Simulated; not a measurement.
# The crystal structure of RhSi

RhSi, cubic, space group Pm3̄m (No. 221); a = 2.947 Å. Cell and atoms were relaxed with PBEsol.

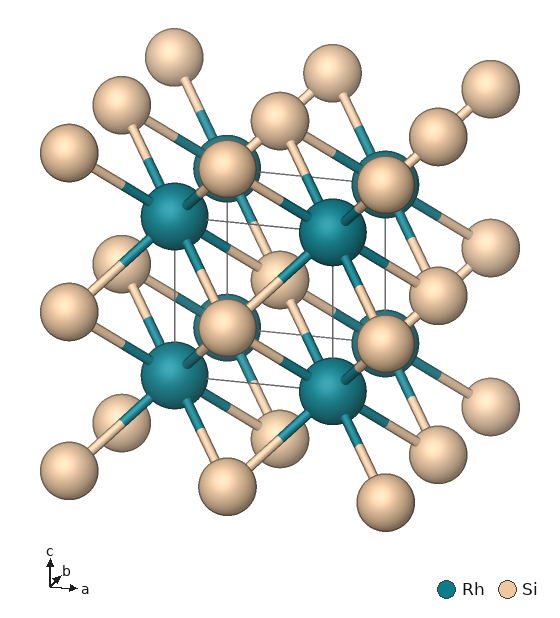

Thin lines mark the conventional cell. Atoms beyond the cell are drawn where they complete the neighbours of those inside.

## Exercises

1. How many Si atoms surround each Rh, and how are they arranged?
2. And seen from Si: to which atoms is it bound?
3. Which formula do these two numbers give?

## Answers

1. Eight Si, at the corners of a regular cube, 2.55 Å away.
2. To eight Rh.
3. Each Rh has 8 bonds to Si and each Si has 8 to Rh, so there is 8/8 = 1 Si for each Rh: RhSi.

The structure is taken as given: this run doesn't tell whether it is the form that the compound takes at room conditions.

Cost of the run (cell relaxation, PBEsol, SiRh, 2 atoms, k-mesh 14×14×14, cutoff 420 eV): 3.9 s of wall time on 4 threads of Arm Neoverse V1, shared host.
